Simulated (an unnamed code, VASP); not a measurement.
# TePb in two plane-wave programs

One calculation is typed for both programs; each brings its own data sets and cutoff. How far apart do they land?

Program: the unnamed code. Level of theory: plane waves, with VASP 6.6.1 beside it; zone-centre phonons at PBEsol with D3(BJ). Results are calculated unless marked as measured.

## (1) Starting point

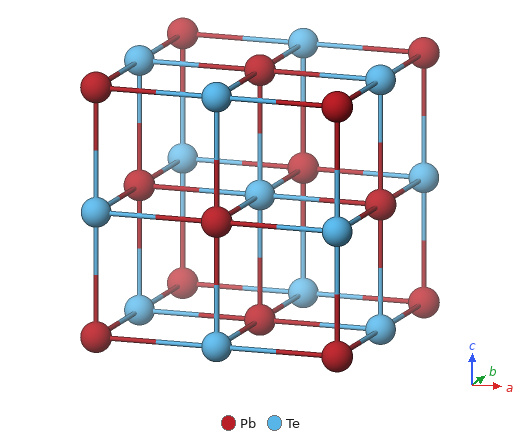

The cell as given, slightly off an axis (lead red, tellurium blue). This picture shows the conventional cell, with its axes. Some periodic images of atoms are drawn too.

Structure file:

```xyz
2
Lattice="0.0000 3.1763 3.1763 3.1763 0.0000 3.1763 3.1763 3.1763 0.0000" Properties=species:S:1:pos:R:3 pbc="T T T"
Pb    0.0000    0.0000    0.0000
Te    3.1763    3.1763    3.1763
```

## (2) VASP: zone-centre phonons, PBEsol with D3(BJ)

Second derivatives magnify differences that forces hide, and they need a tight electronic threshold.

Lines of VASP's logs that name or quote its potential files are left out.

INCAR

```
SYSTEM = TePb
PREC = Accurate
ENCUT = 450
EDIFF = 1E-08
NELM = 100
ISMEAR = 0
SIGMA = 0.03
LREAL = .FALSE.
ALGO = Normal
GGA = PS
IVDW = 12
NBANDS = 16
LORBIT = 11
LWAVE = .FALSE.
LCHARG = .FALSE.
KPAR = 2
IBRION = 6
NFREE = 2
POTIM = 0.015
NSW = 1
ISIF = 2
```

POSCAR

```
TePb
1.0
    0.0000000000      3.1763091138      3.1763091138
    3.1763091138      0.0000000000      3.1763091138
    3.1763091138      3.1763091138      0.0000000000
Pb Te
1 1
Direct
    0.0000000000      0.0000000000      0.0000000000
    0.5000000000      0.5000000000      0.5000000000
```

KPOINTS

```
Automatic mesh
0
Gamma
6 6 6
0 0 0
```

Potentials, in the order of the species: Pb_d and Te (PBE family, release 64).

The run is started by

```
> mpirun -np 2 vasp_std
```

Numbers of over 12 decimals in the logs are rounded to 6 here.

The program printed:

```text
[banner, memory and clock lines left out]
running    2 mpi-ranks, on    1 nodes
 distrk:  each k-point on    1 cores,    2 groups
 distr:  one band on    1 cores,    1 groups

 POSCAR found type information on POSCAR PbTe
 POSCAR found :  2 types and       2 ions
|                                                                             |
|               ----> ADVICE to this user running VASP <----                  |
|                                                                             |
|     You enforced a specific xc type in the INCAR file but a different       |
|     [... a line on the potential file left out ...]
|     I HOPE YOU KNOW WHAT YOU ARE DOING!                                     |
|                                                                             |

 LDA part: xc-table for (Slater+PW92), standard interpolation
 POSCAR, INCAR and KPOINTS ok, starting setup
 FFT: planning ... GRIDC
 FFT: planning ... GRID_SOFT
 FFT: planning ... GRID
 WAVECAR not read
 entering main loop
       N       E                     dE             d eps       ncg     rms          rms(c)
DAV:   1     0.145443959459E+03    0.14544E+03   -0.86572E+03   512   0.109E+03
DAV:   2     0.108432110786E+01   -0.14436E+03   -0.14084E+03   544   0.296E+02
DAV:   3    -0.812098392495E+01   -0.92053E+01   -0.91037E+01   704   0.802E+01
DAV:   4    -0.833870061736E+01   -0.21772E+00   -0.21768E+00   592   0.151E+01
DAV:   5    -0.834513049968E+01   -0.64299E-02   -0.64298E-02   784   0.212E+00    0.388E+00
DAV:   6    -0.824780589164E+01    0.97325E-01   -0.21092E-01   744   0.380E+00    0.242E+00
DAV:   7    -0.824197395018E+01    0.58319E-02   -0.69462E-02   672   0.154E+00    0.882E-01
DAV:   8    -0.824197376984E+01    0.18033E-06   -0.79512E-03   672   0.930E-01    0.143E-01
DAV:   9    -0.824197773070E+01   -0.39609E-05   -0.71109E-04   768   0.288E-01    0.359E-02
DAV:  10    -0.824197546732E+01    0.22634E-05   -0.68741E-05   696   0.772E-02    0.197E-02
DAV:  11    -0.824197748744E+01   -0.20201E-05   -0.17997E-05   680   0.341E-02    0.156E-02
DAV:  12    -0.824197735837E+01    0.12907E-06   -0.12521E-06   616   0.642E-03    0.900E-03
DAV:  13    -0.824197714317E+01    0.21519E-06   -0.19892E-07   664   0.327E-03    0.297E-03
DAV:  14    -0.824197718399E+01   -0.40815E-07   -0.14825E-07   768   0.403E-03    0.109E-03
DAV:  15    -0.824197719177E+01   -0.77778E-08   -0.10352E-08   440   0.829E-04
   1 F= -.90919544E+01 E0= -.90919544E+01  d E =-.433537E-24
[...]
2 F= -.90918697E+01 E0= -.90918697E+01  d E =-.372657E-24
[...]
3 F= -.90918697E+01 E0= -.90918697E+01  d E =-.373155E-24
[...]
4 F= -.90918708E+01 E0= -.90918708E+01  d E =-.373011E-24
 Finite differences progress:
  Degree of freedom:   2/  2
  Displacement:        1/  2
  Total:               3/  4
 bond charge predicted
       N       E                     dE             d eps       ncg     rms          rms(c)
DAV:   1    -0.824101714928E+01    0.87560E-03   -0.36095E-01   968   0.217E+00    0.106E-01
DAV:   2    -0.824191272999E+01   -0.89558E-03   -0.96331E-03  1224   0.537E-01    0.416E-02
DAV:   3    -0.824189352816E+01    0.19202E-04   -0.17296E-04  1232   0.819E-02    0.247E-02
DAV:   4    -0.824189277137E+01    0.75680E-06   -0.28184E-05  1304   0.285E-02    0.112E-02
DAV:   5    -0.824189274715E+01    0.24215E-07   -0.31814E-06  1144   0.945E-03    0.820E-03
DAV:   6    -0.824189276207E+01   -0.14916E-07   -0.17703E-07  1360   0.239E-03    0.799E-03
DAV:   7    -0.824189277634E+01   -0.14273E-07   -0.61782E-08  1240   0.219E-03    0.443E-03
DAV:   8    -0.824189279137E+01   -0.15028E-07   -0.27889E-08  1128   0.122E-03    0.224E-03
DAV:   9    -0.824189276482E+01    0.26551E-07   -0.21633E-08   880   0.139E-03    0.131E-03
DAV:  10    -0.824189275402E+01    0.10797E-07   -0.23355E-08  1048   0.895E-04    0.604E-04
DAV:  11    -0.824189275411E+01   -0.92314E-10   -0.13389E-09   600   0.277E-04
   5 F= -.90918708E+01 E0= -.90918708E+01  d E =-.376294E-24
 Finite differences progress:
  Degree of freedom:   2/  2
  Displacement:        2/  2
  Total:               4/  4
```

OUTCAR, selected parts (step 2):

```text
ion  position               nearest neighbor table
   1  0.000  0.000  0.000-   2 3.18   2 3.18   2 3.18   2 3.18   2 3.18   2 3.18
   2  0.500  0.500  0.500-   1 3.18   1 3.18   1 3.18   1 3.18   1 3.18   1 3.18

  LATTYP: Found a face centered cubic cell.
 ALAT       =     6.3526182276

 Subroutine GETGRP returns: Found 48 space group operations
 (whereof 48 operations were pure point group operations)

The static configuration has the point symmetry O_h .

 Found     16 irreducible k-points:

   k-points           NKPTS =     16   k-points in BZ     NKDIM =     16   number of bands    NBANDS=     16

   dimension x,y,z NGX =    32 NGY =   32 NGZ =   32
   dimension x,y,z NGXF=    64 NGYF=   64 NGZF=   64

   ENCUT  =  450.0 eV  33.07 Ry    5.75 a.u.   7.77  7.77  7.77*2*pi/ulx,y,z

   NELECT =      20.0000    total number of electrons

 k-points in reciprocal lattice and weights: Automatic mesh
   0.00000000  0.00000000  0.00000000       0.005
   0.16666667  0.00000000  0.00000000       0.037
   0.33333333  0.00000000  0.00000000       0.037
   0.50000000  0.00000000  0.00000000       0.019
   0.16666667  0.16666667  0.00000000       0.028
   0.33333333  0.16666667  0.00000000       0.111
   0.50000000  0.16666667  0.00000000       0.111
  -0.33333333  0.16666667  0.00000000       0.111
  -0.16666667  0.16666667  0.00000000       0.056
[...]
-0.33333333  0.33333333  0.16666667       0.111
  -0.33333333  0.50000000  0.16666667       0.056

 Edisp (eV)   -0.84998

 average (electrostatic) potential at core
       1 -90.8685       2 -87.6393

 E-fermi :   6.3622

 k-point     1 :       0.0000    0.0000    0.0000
  band No.  band energies     occupation
    ...
      6      -6.3359      2.00000
      7       0.6590      2.00000
      8       4.6051      2.00000
      9       4.6056      2.00000
     10       4.6056      2.00000
     11      10.2474      0.00000
     12      10.2474      0.00000
     13      10.2494      0.00000
     14      11.7769      0.00000
     15      11.7783      0.00000
    ...

 k-point     2 :       0.1667    0.0000    0.0000
  band No.  band energies     occupation
    ...
      6      -6.0809      2.00000
      7      -0.2003      2.00000
      8       4.6818      2.00000
      9       4.6823      2.00000
     10       5.0851      2.00000
     11       8.9884      0.00000
     12       9.2387      0.00000
     13       9.2402      0.00000
     14      11.5954      0.00000
     15      12.3081      0.00000
    ...

 k-point     3 :       0.3333    0.0000    0.0000
  band No.  band energies     occupation
    ...
      6      -5.3773      2.00000
      7      -1.7786      2.00000
      8       4.9134      2.00000
      9       4.9141      2.00000
     10       5.7253      2.00000
     11       7.4934      0.00000
     12       7.8705      0.00000
     13       7.8716      0.00000
     14      12.6127      0.00000
     15      13.7174      0.00000
    ...

 Edisp (eV)   -0.84998

  Total       0.00124    -0.00318    -0.00318     0.00000     0.00000    -0.00000
  in kB       0.03110    -0.07955    -0.07955     0.00000     0.00000    -0.00000
  external pressure =       -0.04 kB  Pullay stress =        0.00 kB

  energy-cutoff  :      450.00
  volume of cell :       64.09
      direct lattice vectors                 reciprocal lattice vectors
     0.000000000  3.176309114  3.176309114    -0.157415410  0.157415410  0.157415410
     3.176309114  0.000000000  3.176309114     0.157415410 -0.157415410  0.157415410
     3.176309114  3.176309114  0.000000000     0.157415410  0.157415410 -0.157415410

 POSITION                                       TOTAL-FORCE (eV/Angst)
 -----------------------------------------------------------------------------------
      0.00000      0.00000      0.00000        -0.011155      0.000000      0.000000
      3.16131      3.17631      3.17631         0.011155      0.000000      0.000000
 -----------------------------------------------------------------------------------
    total drift:                                0.000073      0.000000      0.000000

  FREE ENERGIE OF THE ION-ELECTRON SYSTEM (eV)
  ---------------------------------------------------
  free  energy   TOTEN  =        -9.0918708212 eV

  energy  without entropy=       -9.0918708212  energy(sigma->0) =       -9.09187082

 Eigenvectors and eigenvalues of the dynamical matrix
 ----------------------------------------------------

   1 f  =    1.518676 THz     9.542125 2PiTHz   50.657591 cm-1     6.280738 meV
             X         Y         Z           dx          dy          dz
      0.000000  0.000000  0.000000     0.000000    0.619797    0.000000
      3.176309  3.176309  3.176309     0.000000   -0.784762    0.000000

   2 f  =    1.518676 THz     9.542125 2PiTHz   50.657591 cm-1     6.280738 meV
             X         Y         Z           dx          dy          dz
      0.000000  0.000000  0.000000    -0.619797    0.000000    0.000000
      3.176309  3.176309  3.176309     0.784762    0.000000    0.000000

   3 f  =    1.518676 THz     9.542125 2PiTHz   50.657591 cm-1     6.280738 meV
             X         Y         Z           dx          dy          dz
      0.000000  0.000000  0.000000     0.000000    0.000000   -0.619797
      3.176309  3.176309  3.176309     0.000000    0.000000    0.784762

   4 f/i=    0.004727 THz     0.029703 2PiTHz    0.157686 cm-1     0.019551 meV
             X         Y         Z           dx          dy          dz
      0.000000  0.000000  0.000000     0.784762    0.000000    0.000000
      3.176309  3.176309  3.176309     0.619797    0.000000    0.000000

   5 f/i=    0.004727 THz     0.029703 2PiTHz    0.157686 cm-1     0.019551 meV
             X         Y         Z           dx          dy          dz
      0.000000  0.000000  0.000000     0.000000   -0.784762    0.000000
      3.176309  3.176309  3.176309     0.000000   -0.619797    0.000000

   6 f/i=    0.004727 THz     0.029703 2PiTHz    0.157686 cm-1     0.019551 meV
             X         Y         Z           dx          dy          dz
      0.000000  0.000000  0.000000     0.000000    0.000000    0.784762
      3.176309  3.176309  3.176309     0.000000    0.000000    0.619797

 ELASTIC MODULI CONTR FROM IONIC RELAXATION (kBar)
 Direction    XX          YY          ZZ          XY          YZ          ZX
 --------------------------------------------------------------------------------
 XX           0.0000      0.0000      0.0000      0.0000      0.0000      0.0000
 YY           0.0000      0.0000      0.0000      0.0000      0.0000      0.0000
 ZZ           0.0000      0.0000      0.0000      0.0000      0.0000      0.0000
 XY           0.0000      0.0000      0.0000      0.0000      0.0000      0.0000
 YZ           0.0000      0.0000      0.0000      0.0000      0.0000      0.0000
 ZX           0.0000      0.0000      0.0000      0.0000      0.0000      0.0000
 --------------------------------------------------------------------------------

 total charge
# of ion       s       p       d       tot
------------------------------------------
    1        1.446   0.615   9.834  11.895
    2        1.379   2.000   0.023   3.401
--------------------------------------------------
tot          2.825   2.615   9.857  15.296

[... 3 further parts left out ...]
```

CONTCAR:

```
TePb
   1.00000000000000
     0.0000000000000000    3.1763091137999999    3.1763091137999999
     3.1763091137999999    0.0000000000000000    3.1763091137999999
     3.1763091137999999    3.1763091137999999    0.0000000000000000
  Pb              Te
     1     1
Direct
     0.0000000000000000    0.0000000000000000    0.0000000000000000
     0.5023612311432206    0.4976387688567793    0.4976387688567794
```

## (3) the unnamed code: zone-centre phonons, PBEsol with D3(BJ)

The unnamed code runs on its default PAW (the set named soft_2) files.

The same cell, functional, mesh and smearing now go to the unnamed code, which takes its cutoff from its data sets.

input.yaml

```yaml
crystal:
  lattice:
    - [0.0, 3.1763091138, 3.1763091138]
    - [3.1763091138, 0.0, 3.1763091138]
    - [3.1763091138, 3.1763091138, 0.0]
  atoms:
    - { symbol: Pb, position: [0.0, 0.0, 0.0] }
    - { symbol: Te, position: [0.5, 0.5, 0.5] }
hamiltonian:
  xc: pbesol
  pseudopotentials: { kind: paw }
  dispersion: d3bj
kpoints:
  mp_grid: { grid: [6, 6, 6] }
scf:
  occupations: { method: gaussian, width: 0.03 }
phonons:
  method: dfpt
  qpoints: [[0, 0, 0]]
```

The run is started by

```
> dft run input.yaml --threads 4 --pin off --max-ram 9216MiB --backend cpu --events-out ev --progress --plain --runs-dir out
```

The program printed:

```text
Engine: dft, aarch64-unknown-linux-gnu
Pseudopotentials: kind: paw
Pseudopotential: Pb, paw, valence charge 14, recommended cutoff 420 eV (normal), Pb.paw
Pseudopotential: Te, paw, valence charge 16, recommended cutoff 420 eV (normal), Te.paw
Functional definition: PBEsol
  exchange = pbesol_x
  correlation = pbesol_c
Crystal: 2 atoms, lattice volume = 64.091 Å³
Basis set: ecut = 420 eV, 1243 PW (Γ), exchange–correlation on 64×64×64 points (8 copies of the dense FFT grid, shifted against one another)
Bands: 19, of which v1, the nominal top of the filled ones, is band 15 counted from 1 (14 counted from 0)
Symmetry: 48 space group operations
k-points: 30 of 216 (irreducible under 8 space group operations, time reversal used)
Non-local potential: Pb, projectors of the file, l = 0: 2, l = 1: 2, l = 2: 2, l = 3: 2
Non-local potential: Te, projectors of the file, l = 0: 2, l = 1: 2, l = 2: 2, l = 3: 2
PAW form: soft (Blöchl's): semilocal exchange-correlation on the pseudo side does not see the compensation charge
PAW frozen core: Pb, regenerated for the run's functional, and the local potential with it (the file was generated under x = pbe(κ = 0.804, μ = 0.219515), c = pbe(β = 0.066725))
PAW frozen core: Te, regenerated for the run's functional, and the local potential with it (the file was generated under x = pbe(κ = 0.804, μ = 0.219515), c = pbe(β = 0.066725))
PAW one-centre angular grid: Pb, 590 points (default); XC on 64 Gauss nodes
PAW one-centre angular grid: Te, 590 points (default); XC on 64 Gauss nodes
Initial density: superposition of atomic densities (neutral atoms: chi_scale 0, normalization atom), corrected by the library's trained network
Initial wavefunctions: pseudopotential atomic-orbital guess
Functional: x = pbesol(κ = 0.804, μ = 0.123457), c = pbesol(β = 0.046)
SCF iter   1: F=—  HF=-18658.026815 eV  |F-HF|=—  |Δ(HF+E_count)|=         —  Δρ=2.12e-3  dr2=4.13e-3  ethr=1.77e-3  ⟨swp⟩=6.8  Hψ=3061  notcnv=0
preconditioner: auto → none  [insulator: Δε(μ)=0.533 eV  Ē_g=14.810 eV  σ=0.030 eV  W_gap=1.00  n_scr=14 (ndim 8)  ℏωp=20.7 eV  f_vac=0.009  D(μ)=0.00/eV (n_scr^D=0)  ε∞_Penn≈3.0]
SCF iter   2: F=—  HF=-18658.023342 eV  |F-HF|=—  |Δ(HF+E_count)|=   3.47e-3  Δρ=8.65e-4  dr2=4.29e-4  ethr=1.38e-5  ⟨swp⟩=2.3  Hψ=1324  notcnv=0
SCF iter   3: F=—  HF=-18658.023301 eV  |F-HF|=—  |Δ(HF+E_count)|=   4.16e-5  Δρ=2.99e-4  dr2=4.86e-5  ethr=1.43e-6  ⟨swp⟩=2.0  Hψ=857  notcnv=0
SCF iter   4: F=—  HF=-18658.023313 eV  |F-HF|=—  |Δ(HF+E_count)|=   1.21e-5  Δρ=1.15e-4  dr2=5.21e-6  ethr=1.62e-7  ⟨swp⟩=2.0  Hψ=703  notcnv=0
SCF iter   5: F=—  HF=-18658.023315 eV  |F-HF|=—  |Δ(HF+E_count)|=   2.01e-6  Δρ=1.43e-5  dr2=1.43e-7  ethr=1.74e-8  ⟨swp⟩=2.1  Hψ=869  notcnv=0
SCF iter   6: F=—  HF=-18658.023317 eV  |F-HF|=—  |Δ(HF+E_count)|=   2.08e-6  Δρ=2.53e-6  dr2=3.57e-9  ethr=4.76e-10  ⟨swp⟩=2.4  Hψ=966  notcnv=0
SCF iter   7: F=—  HF=-18658.023317 eV  |F-HF|=—  |Δ(HF+E_count)|=   1.09e-9  Δρ=6.63e-7  dr2=1.79e-10  ethr=1.19e-11  ⟨swp⟩=2.0  Hψ=1020  notcnv=0
SCF iter   8: F=—  HF=-18658.023317 eV  |F-HF|=—  |Δ(HF+E_count)|=  1.13e-10  Δρ=3.07e-7  dr2=4.66e-11  ethr=1.00e-12  ⟨swp⟩=2.0  Hψ=954  notcnv=0
SCF iter   9: F=-18658.023317 eV  HF=-18658.023317 eV  |F-HF|=3.64e-12  |Δ(HF+E_count)|=  3.27e-11  Δρ=1.72e-8  dr2=2.09e-13  ethr=1.00e-12  ⟨swp⟩=5.1  Hψ=2900  notcnv=0
SCF 1 converged in 9 iterations: F = -18658.023317 eV  dr2 = 2.09e-13
  greatest PAW one-centre occupation: 0.998 electrons in one spin orbital (limit 2), on the Te atom at site 1 (counted from 0), in its partial waves of l = 2
DFPT response loops at Γ: preconditioner auto → none (the input reference at scf.mixing.eps_inf says where Resta's filter doesn't serve); β = 0.50; Broyden in place of MSR1
SCF converged after 9 iterations
Free energy (F): -18658.023317 eV
Harris-Foulkes:  -18658.023317 eV  (|F-HF|=3.64e-12)
Internal energy: -18658.023317 eV  (E = F + TS)
E sigma→0 (E₀):  -18658.023317 eV
Fermi energy:    9.663639 eV
--- Per-component energies (eV) ---
  E_band       = -300.220672
  E_kinetic    = 470.144240
  E_local      = -2311.890806  (includes V_loc(G=0)·N_el)
  E_nonlocal   = 44.369864
  E_hartree    = 1224.451174
  E_xc         = -343.483596
  E_vxc        = -238.235456  (∫ρ·V_xc dr)
  E_paw        = -14839.158912  (= ΣΔE_a)
  E_vpaw       = -713.510667  (= ΣTr[D̂ρ^β])
  E_aug_tail   = -0.000167  (compensation charges beyond the density's cutoff)
  E_ewald      = -2902.041801
  E_disp       = -0.850245  (pairwise vdW)
  E_core_change = 0.436932  (= ΣΔE_core)
  E_smearing   = -0.000000  (= −TS)
  E_closure    = 0.000000  (closes the sum)
  Σ components = -18658.023317   (vs F -18658.023317, Δ=0.00e0)
--- Band table (eV; the first three rows and the last of 30) ---
  k-point 0: bands = [... 11 lower, 3.8928, 7.8353, 7.8353, 7.8353, 13.4820, 13.4820, 13.4820, 15.0346]
  k-point 1: bands = [... 11 lower, 3.0348, 7.9118, 7.9118, 8.3159, 12.2232, 12.4755, 12.4755, 14.8390]
  k-point 2: bands = [... 11 lower, 1.4604, 8.1432, 8.1432, 8.9583, 10.7267, 11.1075, 11.1075, 15.8516]
  k-point 29: bands = [... 11 lower, 1.3688, 4.7930, 5.6730, 7.9609, 12.1772, 13.4965, 15.4756, 15.5790]
--- Phonons (Γ-DFPT): 2 representative perturbations + reference, on 30 of 216 k-points (Σ response iterations 6) ---
  k mesh reduced under 8 symmetry operations, with k and −k counted as one. Each operation leaves every solved perturbation unchanged. A smaller set is not used because it would not reduce the number of displacements times k-points to solve
  ASR residual: 3.474e-5 → 0.000e0 eV/Å²; symmetrization residual: 1.452e-5 eV/Å²
  pairwise dispersion correction: d3bj (s6 = 1.0, s8 = 2.9491, a1 = 0.4466, a2_bohr = 6.1742), with the weights of each atom's references fixed at the reference crystal's, and the forces and stress that the weights' published response gives there kept as a pressure on the atom's counted neighbours (hamiltonian.dispersion)
  ASR residual per site (eV/Å²): 3.47e-5 3.68e-6
  Γ frequencies (cm⁻¹): 0.00 0.00 0.00 49.75 49.75 49.75
  non-analytic LO–TO correction: not included (Born effective charges unavailable; polar crystals: no LO–TO splitting at Γ)
--- Phonons (arbitrary-q DFPT): 1 explicit q-point ---
  q = [0, 0, 0] (of the zone-centre solve; hermiticity 4.04e-5, symmetrization 2.93e-12): -0.00 -0.00 -0.00 49.75 49.75 49.75
  sum rule: each row above includes the acoustic sum rule's correction from the zone centre's row sums; it moved no ω² by more than (0.21 cm⁻¹)²
```

It took 2.8 s on 4 threads of Arm Neoverse V2, shared host; peak memory 0.38 GiB.

The column dr2 measures how far the density is from self-consistency, as an energy; F and HF (Harris–Foulkes) agree once it is small.

## (4) Comparison

Known differences besides the PAW data sets themselves: the data sets hold 30 valence electrons in the unnamed code (default PAW (the set named soft_2) files) and 20 in VASP; the cutoff is 420 eV in the unnamed code and 450 eV in VASP; the unnamed code makes its cores anew for this functional, VASP keeps those of its PBE data sets; VASP leaves aspherical gradient terms in its spheres out (LASPH is not set), the unnamed code keeps them; the unnamed code takes the dispersion share of the force constants at frozen C6 weights, VASP differentiates the full forces; VASP uses finite displacements, the unnamed code perturbation theory. Total energies have different zeros and are not compared.

Compared:

```tsv
quantity	unnamed code	VASP	difference
mode 4 to 6 (cm⁻¹)	49.8	50.7	-1.79 %
```

## (5) Summary of results

```json
{
 "difference in mode 4 to 6 (zone-centre phonons, PBEsol with D3(BJ))": "-1.8 %"
}
```

The difference in mode 4 to 6 is -1.8 % (zone-centre phonons, PBEsol with D3(BJ)), within the 3 % picked in this series as the mark of a large difference. Differences of this kind measure data sets and numerical settings, not the functional's error against experiment.

[Lines on the potential files, build, host, timing and source positions are cut from VASP's logs without a mark.]

[Logs are printed without paths, hosts, clocks, repeated set-up lines and the standing remarks that a program may print on its own settings, such as how far it seeks lower states.]

[Hosts, paths, dates, database ids (printed as entryN), source tags and the programs' standing remarks are cut or masked in the printed files.]
